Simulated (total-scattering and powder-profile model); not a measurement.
# Reading crystallite size from peak widths: LiH₃O₂

LiH₃O₂, monoclinic, space group C2/m (No. 12), with a = 7.370 Å, b = 8.260 Å, c = 3.190 Å and β = 110.3°. The lines were simulated for Cu Kα₁ and Kα₂ radiation with everything equal but the crystallites: large ones, ones of 30 nm and 20 nm, and ones with a microstrain of 0.2 %. The left panel shows the shape that the simulation gives one line, without its neighbours; the right one shows the widths of all lines. All widths are those of the Kα₁ line alone; the Kα₂ line beside it widens the peak that is measured.

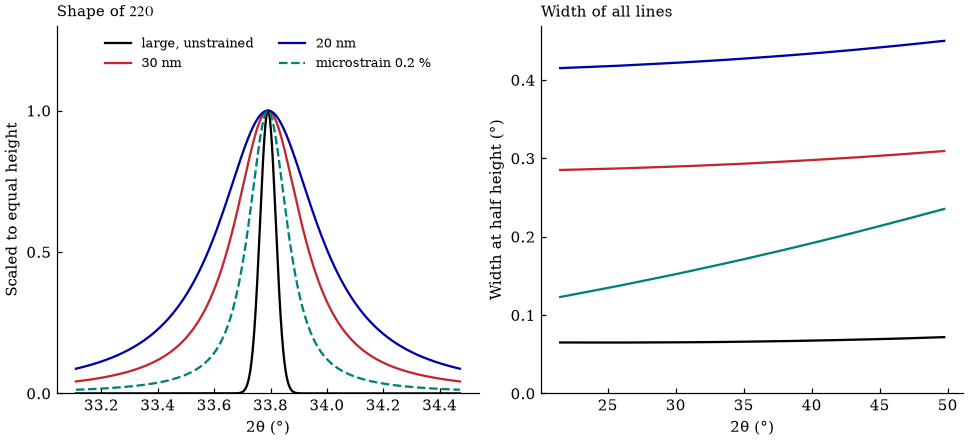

(220) at 33.8° is 0.066° wide for large, unstrained crystallites, which is the instrument's share, and 0.426° for crystallites of 20 nm. Scherrer's formula D = 0.9λ/(β cos θ), with the difference of 0.360° as β, gives 23 nm against the 20 nm put in; the two widths don't simply add, since the instrument's part is Gaussian and that of the size Lorentzian. Microstrain, a spread of the lattice constants, broadens lines by 4ε tan θ and so acts most at high angles (0.123° to 0.235° wide over this range at 0.2 %), while the size broadens them by 1/cos θ, nearly evenly at low angles. That difference tells the two apart.
